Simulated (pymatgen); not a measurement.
# ScHCl seen with X-rays and with neutrons

ScHCl (space group R3̄m, No. 166), with a = 3.495 Å and c = 27.695 Å (computed by DFT). The two patterns below are simulations from the same structure, for X-rays of 0.8266 Å and neutrons of 2.0775 Å (without magnetic scattering). The axis Q = 4π sin θ/λ doesn’t depend on the wavelength, so lines of the same planes stand at the same place.

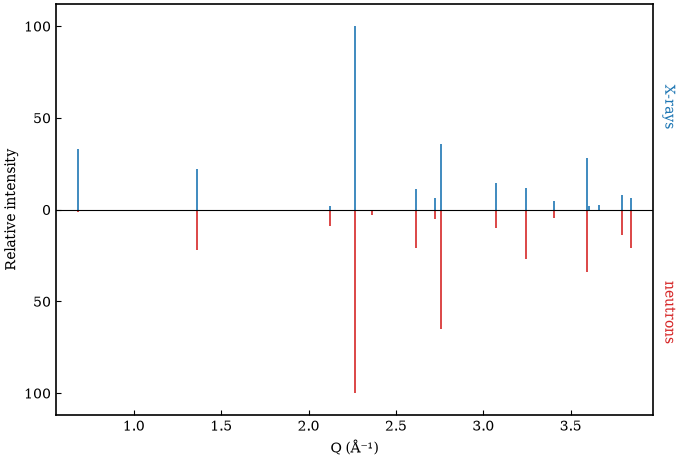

(104), at d = 2.773 Å, is the strongest line with both in the range shown. (018) goes from 36 % with X-rays to 65 % with neutrons. (003) goes from 33 % with X-rays to 1 % with neutrons. X-rays scatter from electrons, so Sc with 21 of them outweighs H with 1, and the atoms' scattering falls off towards high Q. Neutrons scatter from nuclei, without such a fall-off, and with scattering lengths that have nothing to do with the number of electrons: 12.3 fm for Sc, 9.6 fm for Cl and −3.7 fm for H. The negative sign of H means a phase opposite to that of the other nuclei. Both patterns are scaled to their strongest line in the range shown; lines under about 0.5 % are missing. The run says nothing on whether this crystal structure is the stable one.

Measured cost of the runs behind these results (pymatgen, ScHCl), all on 1 thread of Arm Neoverse V1, shared host:

| run | wall time |
| --- | --- |
| X-ray powder pattern | 1.5 s |
| neutron powder pattern | 1.5 s |
